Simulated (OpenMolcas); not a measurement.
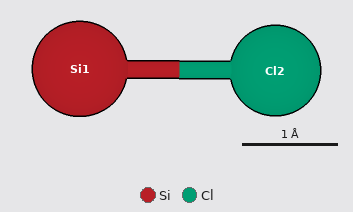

Figure 1. The input geometry (ball-and-stick view, seen on its broad side; atoms are numbered from 1 in the order of the input).

## Energy and gradient calculation, with input and output: SiCl (part 1 of 3)

- system: SiCl, multiplicity 2
- method: B3LYP/6-31G*, UKS (OpenMolcas 26.06)

The geometry comes from this level: PBE0-D4/def2-TZVP.

## Input file
```
&gateway
baslib=$CurrDir
coord=geom.xyz
basis=6-31Gs
group=NoSym
&seward
gridinput
Grid=UltraFine
End of Grid
&scf
uhf
spin=2
ksdft=B3LYP
thresholds=1e-10 1e-07 1e-07 1e-05
prorbitals=1
&alaska
```

## File geom.xyz
```
2

Si     0.881810    -0.293660     0.452120
Cl    -0.881810     0.293660    -0.452120
```

Machine: 1 thread of Arm Neoverse V1, 24 GiB of memory available, shared host.

Run as:
```bash
export MOLCAS_MEM=1860
pymolcas job.inp > job.log
```

## The program's output
```
--- Start Module: gateway ---

                                              &GATEWAY

                       available to each process: 1.9 GB of memory, 1 thread

 Basis Set     1 Label: SI.6-31GS
 Basis set is read from library:.
 basistype.tbl is not found

 Basis Set     2 Label: CL.6-31GS
 Basis set is read from library:.
 basistype.tbl is not found

++    Symmetry information:
      ---------------------

                    Character Table for C1

                             E
                    a        1  x, y, xy, Rz, z, xz, Ry, yz, Rx, I
--

++    Basis set information:
      ----------------------

      Basis set label: SI.6-31GS.........

      Electronic valence basis set:
      ------------------
      Associated Effective Charge  14.000000 au
      Associated Actual Charge     14.000000 au
      Nuclear Model: Point charge

      Shell  nPrim  nBasis  Cartesian Spherical Contaminant
         s      16       4        X
         p      10       3        X
         d       1       1                 X

      Basis set label: CL.6-31GS.........

      Electronic valence basis set:
      ------------------
      Associated Effective Charge  17.000000 au
      Associated Actual Charge     17.000000 au
      Nuclear Model: Point charge

      Shell  nPrim  nBasis  Cartesian Spherical Contaminant
         s      16       4        X
         p      10       3        X
         d       1       1                 X
--

++    Molecular structure info:
      -------------------------

                    ************************************************
                    **** Cartesian Coordinates / bohr, angstrom ****
                    ************************************************

     Center  Label                x              y              z                     x              y              z
        1      SI1              1.666379      -0.554937       0.854383              0.881810      -0.293660       0.452120
        2      CL2             -1.666379       0.554937      -0.854383             -0.881810       0.293660      -0.452120
--

            Nuclear Potential Energy             60.92761398 au

--- Stop Module: gateway /rc=_RC_ALL_IS_WELL_ ---

--- Start Module: seward ---

                                              &SEWARD

                       available to each process: 1.9 GB of memory, 1 thread

               SEWARD will generate:
                  Multipole Moment integrals up to order  2
                  Kinetic Energy integrals
                  Nuclear Attraction integrals (point charge)
                  One-Electron Hamiltonian integrals
                  Velocity integrals
                  Orbital angular momentum around ( -0.1851   0.0616  -0.0949 )
                  Velocity quadrupole around ( -0.1851   0.0616  -0.0949 )
                  Two-Electron Repulsion integrals

                   Integrals are discarded if absolute value <: 1.00E-14
                   Integral cutoff threshold is set to       <: 1.00E-16

            Nuclear Potential Energy             60.92761398 au

      Basis set specifications :
      Symmetry species         a
      Basis functions           36

--- Stop Module: seward /rc=_RC_ALL_IS_WELL_ ---

--- Start Module: scf ---

                                                &SCF

                       available to each process: 1.9 GB of memory, 1 thread

++    Input section:
      --------------

      Header of the integral files:

      Cartesian coordinates in angstrom:
      -----------------------------------------------------
      No.  Label        X            Y            Z
      -----------------------------------------------------
       1   SI1        0.88181000  -0.29366000   0.45212000
       2   CL2       -0.88181000   0.29366000  -0.45212000
      -----------------------------------------------------
      Nuclear repulsion energy =   60.92761398
--

++    Orbital specifications:
      -----------------------

      Symmetry species               1
                                     a
      Frozen orbitals                0
      Occupied orbitals alpha       16
      Occupied orbitals beta        15
      Secondary orbitals alpha      20
      Secondary orbitals beta       21
      Deleted orbitals               0
      Total number of orbitals      36
      Number of basis functions     36
--

      Molecular charge                           0.000

      Numerical integration parameters
      --------------------------------
      Radial quadrature type:                         MHL
      Size of radial grid:                            99
      Lebedev angular grid:                           41
      Angular grid pruned with the crowding factor:  1.00E+10
                                 and fading factor:  1.00E+01
      Screening threshold for integral computation:   1.00E-11
      Radial quadrature accuracy:                     1.00E-25
      Maximum batch size:                             128
      AO values are stored on disk
      The same grid will be used for all iterations.

      DFT functional specifications
      -----------------------------
      Using Libxc version: 6.2.2
      Please cite the following reference:
      S. Lehtola, C. Steigemann, M. J.T. Oliveira, and M. A.L. Marques.,  SoftwareX 7, 1–5 (2018) doi:10.1016/j.softx.2017.11.002

      * B3LYP

++    Optimization specifications:
      ----------------------------

      SCF Algorithm: Conventional USCF
      D(i)-D(i-1) density differences are used
      Number of density matrices in core                 5
      Maximum number of NDDO SCF iterations            400
      Maximum number of HF SCF iterations              400
      Threshold for SCF energy change             1.00E-10
      Threshold for density matrix                1.00E-07
      Threshold for Fock matrix                   1.00E-07
      Threshold for linear dependence             1.00E-09
      Threshold at which DIIS is turned on        1.50E-01
      Maximum depth in the DIIS procedure                5
      Maximum depth in the BFGS Hessian update          30
      Threshold at which QNR/C2DIIS is turned on  7.50E-02
      Threshold for Norm(delta) (QNR/C2DIIS)      1.00E-05
      All orbitals punched on: UHFORB
--

      Input vectors read from INPORB
      Orbital file label: *Guess orbitals

++ Convergence information
                               UHF B3LYP      iterations: Energy and convergence statistics

Iter     Tot. B3LYP      One-elec.       Two-elec.     Energy      Max Dij or  Max Fij      DNorm      TNorm      AccCon     Time
         Energy          Energy          Energy        Change      Delta Norm                                                in Sec.
   1  -749.568993383 -1195.638823806   385.142216443   0.00E+00    3.07E-01*   8.24E-02*    8.22E+00   1.28E+02   None         0.
   2  -749.624116157 -1199.298284989   388.746554851  -5.51E-02*   1.83E-01*   4.59E-02*    1.48E+00   1.28E+02   EDIIS        0.
   3  -749.641300385 -1195.521437209   384.952522843  -1.72E-02*   7.14E-02*   2.19E-02*    7.61E-01   1.28E+02   EDIIS        0.
   4  -749.653188323 -1197.916183886   387.335381582  -1.19E-02*   4.10E-02*   9.92E-03*    2.56E-01   1.28E+02   c2DIIS       0.
   5  -749.654914678 -1197.081002838   386.498474180  -1.73E-03*   1.29E-01*   7.50E-03*    1.30E-01   1.28E+02   QNRc2DIIS    0.
   6  -749.654274147 -1197.514960636   386.933072508   6.41E-04*   7.34E-02*   1.05E-02*    1.78E-01   1.28E+02   QNRc2DIIS    0.
   7  -749.655646909 -1197.216882187   386.633621298  -1.37E-03*   3.64E-03*   5.86E-04*    1.05E-01   1.28E+02   QNRc2DIIS    0.
   8  -749.655650519 -1197.241429268   386.658164768  -3.61E-06*   7.84E-04*   1.06E-04*    6.07E-03   1.28E+02   QNRc2DIIS    0.
   9  -749.655650618 -1197.238750405   386.655485806  -9.90E-08*   2.59E-04*   2.30E-05*    1.01E-03   1.28E+02   QNRc2DIIS    0.
  10  -749.655650623 -1197.238273632   386.655009028  -4.73E-09*   3.57E-05*   3.78E-06*    3.65E-04   1.28E+02   QNRc2DIIS    0.
  11  -749.655650623 -1197.238393631   386.655129027  -1.42E-10*   1.04E-05*   9.38E-07*    6.34E-05   1.28E+02   QNRc2DIIS    0.
  12  -749.655650623 -1197.238377285   386.655112681  -1.17E-11    3.35E-06    1.14E-07*    1.72E-05   1.28E+02   QNRc2DIIS    0.
  13  -749.655650623 -1197.238379371   386.655114767  -5.68E-13    1.05E-06    6.06E-08     4.71E-06   1.28E+02   QNRc2DIIS    0.

       Convergence after  13 Iterations
--

 *****************************************************************************************************************************
 *                                             SCF/KS-DFT Program, Final results                                             *
 *                                                       Final Results                                                       *
 *****************************************************************************************************************************

::    Total KS-DFT energy                            -749.6556506232
      One-electron energy                           -1197.2383793708
      Two-electron energy                             386.6551147671
      Nuclear repulsion energy                         60.9276139805
      Kinetic energy (interpolated)                   748.2424350500
      Virial theorem                                    1.0018887135
      Total spin, S(S+1)                                0.7530317346
      Total spin, S                                     0.5015147201
      Max non-diagonal density matrix element           0.0000010438
      Max non-diagonal Fock matrix element              0.0000000283

      All orbitals with orbital energies smaller than  E(LUMO)+0.5 are printed

++    Molecular orbitals:
      -------------------

      Title: UKS-DFT orbitals (alpha)

      Molecular orbitals for symmetry species 1: a

          Orbital            1         2         3         4         5         6         7         8         9        10
          Energy         -101.5332  -66.1739   -9.4678   -7.2267   -7.2237   -7.2224   -5.3297   -3.6900   -3.6865   -3.6858
          Occ. No.          1.0000    1.0000    1.0000    1.0000    1.0000    1.0000    1.0000    1.0000    1.0000    1.0000

        1 SI1    1s         0.0000    0.9971   -0.0000   -0.0000    0.0000   -0.0000   -0.2691   -0.0000    0.0000   -0.0024
        2 SI1    1s        -0.0000    0.0112    0.0001    0.0004   -0.0000    0.0000    1.0269    0.0000   -0.0000    0.0095
        3 SI1    1s         0.0001   -0.0036   -0.0007    0.0000    0.0000   -0.0000    0.0303   -0.0000   -0.0000   -0.0016
        4 SI1    1s        -0.0012    0.0015    0.0069    0.0026    0.0000   -0.0000   -0.0102   -0.0000   -0.0000   -0.0026
        5 SI1    2px        0.0000   -0.0001   -0.0001   -0.0003   -0.0000    0.0000   -0.0071   -0.3105    0.4138    0.8457
        6 SI1    2px        0.0001    0.0003   -0.0004    0.0007    0.0001   -0.0001   -0.0017   -0.0098    0.0126    0.0283
        7 SI1    2px        0.0008    0.0000   -0.0044   -0.0015   -0.0005    0.0006    0.0002    0.0029   -0.0037   -0.0064
        8 SI1    2py       -0.0000    0.0000    0.0000    0.0001    0.0000    0.0001    0.0024    0.3884    0.8680   -0.2816
        9 SI1    2py       -0.0000   -0.0001    0.0001   -0.0002   -0.0001   -0.0003    0.0006    0.0122    0.0263   -0.0094
       10 SI1    2py       -0.0003   -0.0000    0.0015    0.0005    0.0006    0.0013   -0.0001   -0.0036   -0.0077    0.0021
       11 SI1    2pz        0.0000   -0.0000   -0.0001   -0.0001    0.0001   -0.0000   -0.0036    0.8579   -0.2432    0.4336
       12 SI1    2pz        0.0001    0.0001   -0.0002    0.0004   -0.0003    0.0001   -0.0009    0.0270   -0.0074    0.0145
       13 SI1    2pz        0.0004    0.0000   -0.0022   -0.0008    0.0013   -0.0004    0.0001   -0.0081    0.0021   -0.0033
       14 SI1    3d2-       0.0000    0.0001   -0.0000    0.0007   -0.0000   -0.0000   -0.0003   -0.0003   -0.0005    0.0011
       15 SI1    3d1-       0.0000    0.0000   -0.0000    0.0003    0.0000   -0.0000   -0.0000    0.0001   -0.0004    0.0006
       16 SI1    3d0        0.0000    0.0000   -0.0000    0.0003   -0.0000    0.0000   -0.0000   -0.0005    0.0002    0.0006
       17 SI1    3d1+      -0.0000   -0.0001    0.0000   -0.0010   -0.0000    0.0000    0.0004   -0.0005    0.0000   -0.0017
       18 SI1    3d2+      -0.0000   -0.0001    0.0000   -0.0009    0.0000   -0.0000    0.0004    0.0001   -0.0005   -0.0015
       19 CL2    1s         0.9965    0.0000   -0.2857    0.0011    0.0000   -0.0000    0.0000   -0.0000   -0.0000   -0.0001
       20 CL2    1s         0.0127   -0.0000    1.0276   -0.0037   -0.0000   -0.0000    0.0001    0.0000    0.0000    0.0002
       21 CL2    1s        -0.0048   -0.0001    0.0405    0.0016    0.0000   -0.0000    0.0001   -0.0000   -0.0000   -0.0006
       22 CL2    1s         0.0037    0.0003   -0.0219   -0.0028   -0.0000    0.0000   -0.0006    0.0000    0.0000    0.0029
       23 CL2    2px        0.0001   -0.0000    0.0027    0.8451   -0.3103    0.4134    0.0000   -0.0000    0.0000    0.0003
       24 CL2    2px       -0.0002    0.0001    0.0015    0.0258   -0.0091    0.0120   -0.0004    0.0001   -0.0001    0.0005
       25 CL2    2px        0.0008    0.0004   -0.0043   -0.0081    0.0026   -0.0035   -0.0016   -0.0002    0.0002    0.0037
       26 CL2    2py       -0.0000    0.0000   -0.0009   -0.2814    0.3881    0.8672   -0.0000    0.0000    0.0000   -0.0001
       27 CL2    2py        0.0001   -0.0000   -0.0005   -0.0086    0.0113    0.0252    0.0001   -0.0001   -0.0003   -0.0002
       28 CL2    2py       -0.0003   -0.0001    0.0014    0.0027   -0.0033   -0.0073    0.0005    0.0002    0.0004   -0.0012
       29 CL2    2pz        0.0000   -0.0000    0.0014    0.4333    0.8573   -0.2430    0.0000    0.0000   -0.0000    0.0002
       30 CL2    2pz       -0.0001    0.0001    0.0007    0.0132    0.0251   -0.0071   -0.0002   -0.0003    0.0001    0.0002
       31 CL2    2pz        0.0004    0.0002   -0.0022   -0.0042   -0.0073    0.0020   -0.0008    0.0004   -0.0001    0.0019
       32 CL2    3d2-      -0.0000   -0.0001   -0.0000   -0.0003    0.0001    0.0001    0.0004   -0.0002   -0.0003   -0.0004
       33 CL2    3d1-      -0.0000   -0.0001    0.0000   -0.0001   -0.0000    0.0001    0.0002    0.0000   -0.0002   -0.0002
       34 CL2    3d0       -0.0000   -0.0001    0.0000   -0.0001    0.0001   -0.0000    0.0002   -0.0003    0.0001   -0.0002
       35 CL2    3d1+       0.0000    0.0002   -0.0000    0.0004    0.0001   -0.0000   -0.0006   -0.0003    0.0000    0.0005
       36 CL2    3d2+       0.0000    0.0002   -0.0000    0.0004   -0.0000    0.0001   -0.0005    0.0001   -0.0003    0.0005

          Orbital           11        12        13        14        15        16        17        18        19        20
          Energy           -0.8412   -0.4964   -0.3574   -0.3558   -0.3340   -0.1801   -0.1182   -0.0046    0.1509    0.2278
          Occ. No.          1.0000    1.0000    1.0000    1.0000    1.0000    1.0000    0.0000    0.0000    0.0000    0.0000
```

The OpenMolcas run behind this (2 atoms in its input) took 6.6 s of wall time on one thread of Arm Neoverse V1. The machine was shared with other jobs.
